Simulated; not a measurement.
# Cs vacancy in CsGeCl₃: how the atoms around it move

A Cs vacancy in CsGeCl₃, a crystal with space group R3m: charge state +1, in a supercell of 39 atoms whose total spin moment was set to 2 μB. The atoms were relaxed with PBEsol.

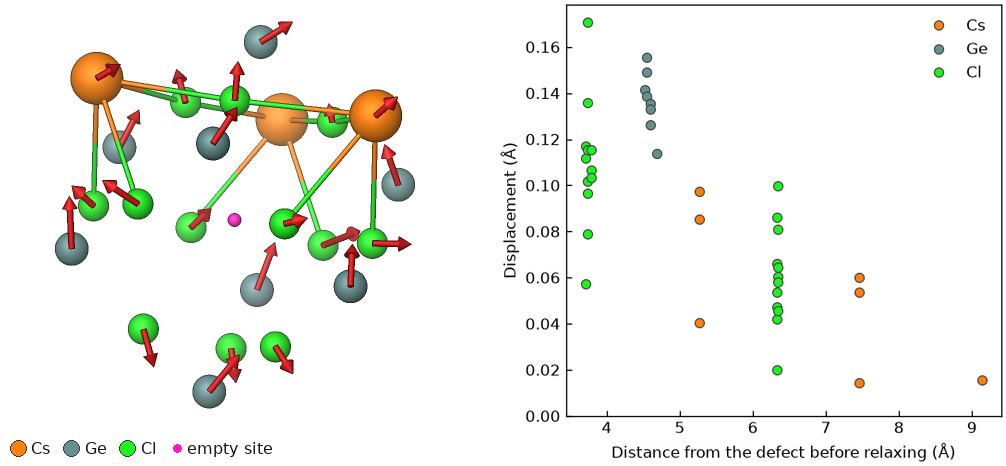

Left: the surroundings of the defect before relaxing, with arrows 9 times as long as the displacements. Right: how far each atom moves.

The nearest neighbours of the empty site are twelve Cl. Their distance from it grows from 3.74 to 3.83 Å on average. The largest displacement is 0.17 Å; beyond 5.3 Å, half the shortest distance between a defect and its periodic image, no atom moves by more than 0.10 Å.

Cost of the run (relaxation of atoms, PBEsol, spin-polarised, Cs7Ge8Cl24, 39 atoms, charge +1, k-mesh 1×1×1, cutoff 420 eV): 3.6 min of wall time on 4 threads of Arm Neoverse V2, shared host.
